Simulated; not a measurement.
# Ta_Si (−1) in a 126-atom cell of Si3N4 (P6_3/m), part 2 of 2

Wanted: the geometry of Ta_Si at charge −1 in Si3N4 (P6_3/m), and the states that it brings. We take a cell of 126 host atoms with 1 Si taken out and 1 Ta put in.

Plane-wave PAW DFT, PBEsol; relaxation and single points of a defect supercell at fixed charge in a uniform background.

So far: Set-up; Relaxation, PBEsol.

## Step 3: Levels and charges at this geometry

Level of this step: plane-wave PAW DFT, PBEsol; single point of a charged defect supercell on the structure relaxed with PBEsol; PAW set soft_1.

The relaxed structure is kept and the sampling changed to a 2×2×2 shifted mesh. This run also reports how far each state near the gap is spread.

The sampling is now a 2×2×2 shifted mesh.

The input, qm1.point/input.yaml:

```yaml
crystal:
  checkpoint: "../qm1.relax.run"
  host: checkpoint
total_charge: -1
basis:
  ecutwfc: 420
  xc_grid: 2
hamiltonian:
  xc: pbesol
  pseudopotentials: { kind: paw, paw: { folder: soft_1 }, xc_functional: pbe }
kpoints:
  mp_grid: { grid: [2, 2, 2], shift: [0.5, 0.5, 0.5] }
scf:
  occupations: { method: fermi_dirac, width: 0.01 }
  max_iter: 60
output:
  forces: true
  eigenvalues: true
  charged_corrections:
    epsilon: [4.29, 4.29, 4.37]
    static_epsilon: [8.29, 8.29, 8.25]
    defect_position: [0.352834, 0.473222, 0.583333]
  eigenstates: { localisation: true }
  populations: true
  band_densities: [{ bands: [v1, v1] }, { bands: [c1, c1] }]
  write_density: true
  write_potential: true
  volumetric_format: npy
checkpoint:
  read: "../qm1.relax.run"
  write: "../qm1.point.run"
  compress: false
  write_wavefunctions: false
  write_every: 100000
```

On the command line:

```bash
$ dft run input.yaml --threads 4 --pin off --max-ram 15073MiB --backend cpu --events-out ev --progress --plain --runs-dir out
```

Numbers of over 12 decimals in the logs are rounded to 6 here.

What it wrote:

```text
[...]
crystal.checkpoint: the structure is that of <dir>, a `relax` run, at its step 14: its result, under pbesol at a charge of -1 e; 126 atoms read, 0 with a starting moment; crystal.structure_sha256 for this input is
[...]
Crystal: 126 atoms, lattice volume = 1318.628 Å³
Basis set: ecut = 420 eV, 25805 PW (Γ), exchange–correlation on 180×180×120 points (8 copies of the dense FFT grid, shifted against one another)
Bands: 419, of which v1, the nominal top of the filled ones, is band 293 counted from 1 (292 counted from 0)
Symmetry: 1 space group operations
[...]
k-points: 4 of 8 (time reversal used)
[...]
SCF iter   4: F=-70135.823204 eV  HF=-70135.823204 eV  |F-HF|=2.60e-8  |Δ(HF+E_count)|=   1.31e-8  Δρ=1.63e-6  dr2=4.55e-8  ethr=1.71e-11  ⟨swp⟩=14.8  Hψ=12180  notcnv=0
SCF 1 converged in 4 iterations: F = -70135.823204 eV  dr2 = 4.55e-8
[...]
SCF converged after 4 iterations
Free energy (F): -70135.823204 eV
[...]
Internal energy: -70135.823204 eV  (E = F + TS)
E sigma→0 (E₀):  -70135.823204 eV
Fermi energy:    11.424202 eV
[...]
--- Forces (eV/Å), atoms counted from 1 ---
  atom   1  Si    -0.00178661    -0.00292558     0.00016188
  atom   2  Si    -0.00107178    -0.00686312    -0.00129467
  [... 41 atoms left out ...]
  atom  44  Ta     0.00564345    -0.00169039     0.00356417
  [... 2 atoms left out ...]
  atom  47  Si     0.00017807    -0.00246903     0.00155191
  [... 14 atoms left out ...]
  atom  62  N     -0.00617065    -0.00805953    -0.00005212
  [... 4 atoms left out ...]
  atom  67  N      0.00016379     0.00672386     0.00077227
  [... 3 atoms left out ...]
  atom  71  N      0.00063182     0.00329029    -0.00398158
  [... 11 atoms left out ...]
  atom  83  N     -0.00355374     0.00587576     0.00117251
  [... 2 atoms left out ...]
  atom  86  Si     0.00066628    -0.00223315    -0.00060142
  [... 2 atoms left out ...]
  atom  89  Si    -0.00051381    -0.00584626    -0.00071656
  [... 23 atoms left out ...]
  atom 113  N     -0.00034831    -0.00150836     0.00148102
  [... 13 atoms left out ...]
  max |Σ_I F_I| component: 4.77e-5 eV/Å
[...]
F Makov-Payne    = n/a  (the rows are of the electrons' constant alone; dft place-levels tells what screens the charge)
[...]
--- Band table (eV) ---
[...]
[... further k-points left out ...]
--- Löwdin populations: 126 sites ---
  site symbol       q [e]
     0     Si      2.6491
     1     Si      2.6738
  [... 41 atoms left out ...]
    43     Ta     11.9937
  [... 2 atoms left out ...]
    46     Si      2.7518
  [... 14 atoms left out ...]
    61      N      5.8580
  [... 4 atoms left out ...]
    66      N      5.8802
  [... 3 atoms left out ...]
    70      N      5.8111
  [... 11 atoms left out ...]
    82      N      5.8662
  [... 2 atoms left out ...]
    85     Si      2.6738
  [... 2 atoms left out ...]
    88     Si      2.7516
  [... 23 atoms left out ...]
   112      N      5.8111
  [... 13 atoms left out ...]
  spilling = 0.013999 (of n_electrons = 586.000000)
--- Band densities, each state counted as filled ---
  window                                       electrons  max residual (eV)  cut levels
  bands: [v1, v1]                               2.000000             2.8e-9           0
  bands: [c1, c1]                               2.000000             1.1e-4           0
```

Elapsed: 3.6 min, on 4 threads of Arm Neoverse V1, shared host; peak memory 9 GiB; 14 min of CPU time.

Reading the cycles: dr2 is the Hartree energy of the density residual (eV), the measure of convergence; HF is the Harris–Foulkes estimate of the energy, which meets the free energy F at convergence.

Under PBEsol at a 2×2×2 shifted mesh the largest force component on this structure is 0.01 eV/Å.

From eigenstates.tsv, first k-point; energies on the run's zero. The participation number counts the atoms that a state is spread over, of 126; bands count from 0.

```csv
spin,band,energy (eV),occupation,participation,largest share on,share
both,287,7.838,2.00,55.4,N107,0.04
both,288,7.875,2.00,43.7,N106,0.06
both,289,7.939,2.00,35.2,N64,0.06
both,290,8.037,2.00,34.8,N119,0.11
both,291,8.074,2.00,31.9,N108,0.09
both,292,10.954,2.00,6.8,Ta44,0.34
both,293,11.893,0.00,4.7,Ta44,0.44
both,294,12.415,0.00,14.7,Ta44,0.22
both,295,12.710,0.00,9.2,Ta44,0.31
both,296,12.806,0.00,84.9,Ta44,0.04
both,297,12.855,0.00,86.1,Ta44,0.05
```

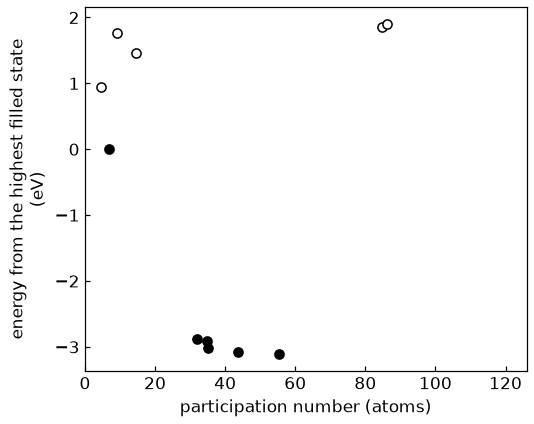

States next to the filling edge at the first k-point: energy against spread. Filled marks are occupied, open marks empty.

Under PBEsol at the first k-point of a 2×2×2 shifted mesh, the highest filled state is spread over 7 of 126 atoms, and the lowest empty one, 0.94 eV above it, is spread over 5 of 126 atoms.

Valence electrons by atom (Löwdin), nearest atoms first, with the excess over far atoms of the same element, which can also hold differences between inequivalent host sites (the log counts sites from 0):

```csv
atom,distance from the centre (Å),electrons,excess
Ta44,0.38,11.994,-
N67,1.73,5.880,-0.029
N62,1.96,5.858,-0.051
N113,2.03,5.811,-0.098
N71,2.03,5.811,-0.098
N83,2.91,5.866,-0.043
Si86,3.00,2.674,0.025
Si2,3.00,2.674,0.025
```

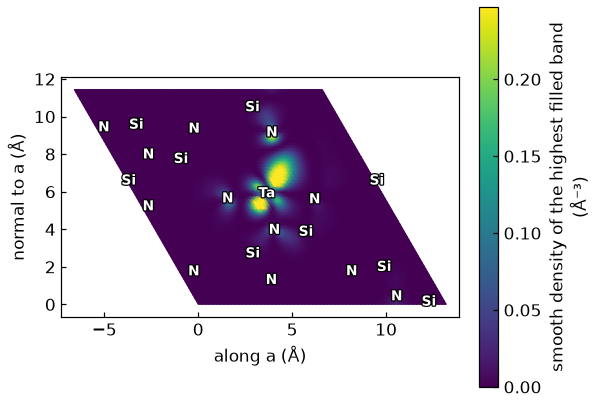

Smooth density of the highest filled band in the ab plane at fractional z = 0.583, through the centre, with atoms of Si and Ta and N within 0.45 Å of it.

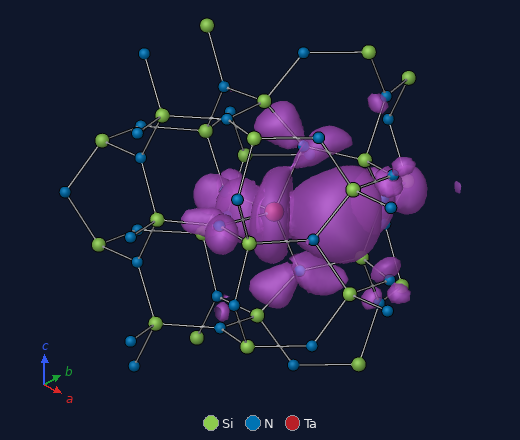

Surface of smooth density of the highest filled band = 0.016 Å⁻³, which holds about 70 % of the integral of its size. Atoms within 5.5 Å of the centre are drawn.

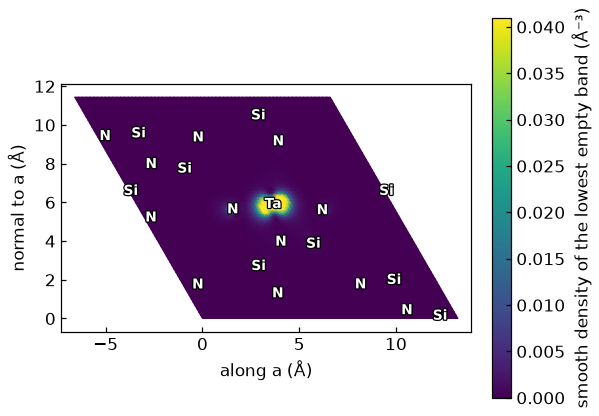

Smooth density of the lowest empty band in the ab plane at fractional z = 0.583, through the centre, with atoms of Si and Ta and N within 0.45 Å of it.

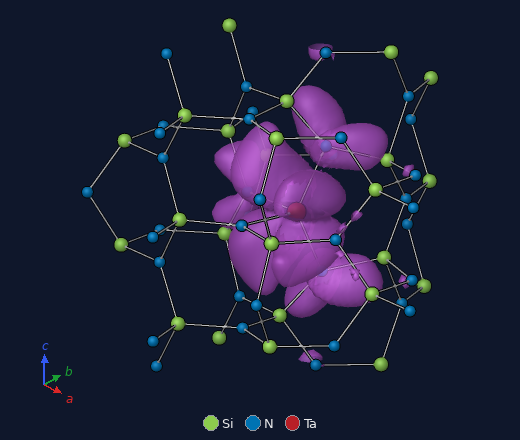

Surface of smooth density of the lowest empty band = 0.013 Å⁻³, which holds about 70 % of the integral of its size. Atoms within 5.5 Å of the centre are drawn.

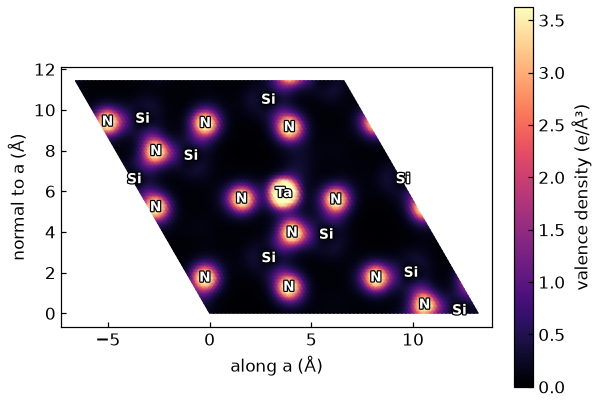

Valence density in the ab plane at fractional z = 0.583, through the centre, with atoms of Si and Ta and N within 0.45 Å of it. It is the smooth field of the valence electrons, not physical close to the nuclei.

## Step 4: Summary of results

```
charge                                                                 : −1
total moment                                                           : none, the run has no spin polarisation
energy gained in the first finished relaxation of this state as set up : 9.67 eV, from the randomly displaced start
largest displacement from the ideal sites                              : 0.38 Å
neighbours of Ta44                                                     : N 1.92, N 1.92, N 1.99, N 2.10, N 2.57, Si 2.78, Si 2.78 Å
correction by place-levels, image charge and alignment (PBEsol)        : 0.01 eV
move of Ta44 off its site                                              : 0.38 Å
highest filled state at the first k-point                              : spread over 7 of 126 atoms
lowest empty state at the first k-point                                : 0.94 eV above it, spread over 5 of 126 atoms
```

What this shows: At charge −1 the cell relaxes by 9.67 eV from its start (a figure that depends in part on that start) in its first finished relaxation; after the last one (PBEsol) atoms stand up to 0.38 Å from the ideal sites; at the first k-point the highest filled state is spread over 7 of 126 atoms and the lowest empty one lies 0.94 eV above it. place-levels (PBEsol) holds charge −1 at 0 μB (lowest) and 2 μB (0.13 eV over the lowest), and puts (0/−1) at 3.29 eV above the valence top, with a gap of 4.19 eV. The energy fell by 9.673 eV from the randomly displaced start; against the sites as typed, Ta44 ends farthest off, by 0.38 Å, once the mean shift is taken out. Against a neutral run at the same places, place-levels reads the difference in charge as narrow (1.49 Å where it is widest against the cell, wide from 1.98 Å); the carrier so read can be that of either run. Limits: the images are only 8.7 Å apart; PBEsol makes the gap too small and tends to spread out bound carriers; spin–orbit coupling, which can matter with heavy atoms, is left out.

[Logs are printed without paths, hosts, clocks, repeated set-up lines and the standing remarks that a program may print on its own settings, such as how far it seeks lower states.]

[Hosts, paths, dates, database ids (printed as entryN), source tags and the programs' standing remarks are cut or masked in the printed files.]

[A defect's name tells the site on which it was built; relaxed atoms can leave that site.]

[For some hosts the program warned that the k-mesh of the response run may be too coarse for force constants and the static dielectric constant; such warnings are not shown here.]
